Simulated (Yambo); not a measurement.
# Excitons in the absorption of AgCl

AgCl (space group Fm3̄m, No. 225), with a = 5.597 Å. Yambo solved the Bethe–Salpeter equation on PBE bands, whose empty ones were raised by 1.45 eV, with 6 filled and 6 empty bands (spin–orbit coupling is included, and each band holds one electron). The dashed curve leaves the interaction of electron and hole out. All lines were widened by a Gaussian of 0.61 eV.

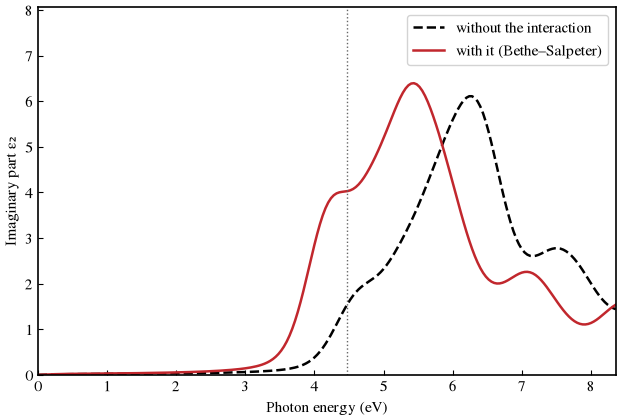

The dotted line marks the smallest vertical gap on the mesh, 4.47 eV. The run's lowest bright exciton lies at 4.17 eV, 0.30 eV below that gap: an electron and a hole bound to each other. The wide lines of the plot merge it with its neighbours. The interaction adds strength to the first part of the spectrum. The tallest peak lies at 5.4 eV with the interaction and at 6.2 eV without.

On a mesh of 8 × 8 × 8 k-points a binding energy isn't settled, but the trend is clear. All energies rest on the gap that was put in, which can be off by over 1 eV. Only the bands nearest the gap take part, so both curves lack strength, most of all at high energy.

Unless a measurement is named, the values are calculated.

Run time: 6.3 min on 2 MPI ranks × 2 threads of Arm Neoverse V1, shared host (Yambo, BSE, from stored screening, PBE, spin-orbit, AgCl, 2 atoms, k-mesh 8×8×8, cutoff 74 Ry, 6 empty bands). The earlier runs whose files it reads are not counted.
